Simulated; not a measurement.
# YPb₃ in the zone of its parent lattice

YPb₃ in the cubic space group Pm3̄m; a = 4.814 Å. The primitive cell is four times as large as that of a simpler lattice with one atom a cell, if the elements that take turns on its sites are counted as one. The map shows how much of each wave vector k of the small cell the states hold. For this picture levels are drawn 200 meV wide (full width at half height); bright means much weight. Calculated with the LDA functional (a plane-wave cutoff of 420 eV and 8 × 8 × 8 k-points). Zero is the Fermi level. Labels are those of the small cell's zone, taken as ideal.

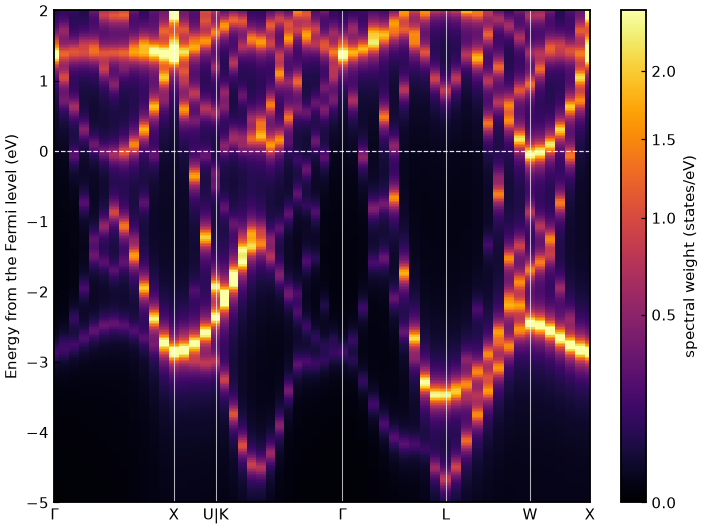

Levels that hold at least 0.8 of a state, those at one energy counted together, carry 26 % of the filled weight down to −5.0 eV, fragments under one half 48 %. Parts of the simple lattice's bands survive, others are split by the order. Deeper bands aren't counted, and may be mixed less or more.

**Why are some of the bands faint?** The true cell is four times as large, so four wave vectors of the small cell fold onto one, and the order mixes their states. A state's shares over them add up to one. A state that is faint here has its weight at the others.

Spin–orbit coupling is left out. It splits the 6p states of Pb by over 1 eV, so the real states there look different.

Cost of the run (SCF, states at listed k-points, bands and DOS, LDA, YPb3, 4 atoms, k-mesh 8×8×8, cutoff 420 eV, dense mesh 10×10×10): 16 s of wall time on 4 threads of Arm Neoverse N1, shared host.
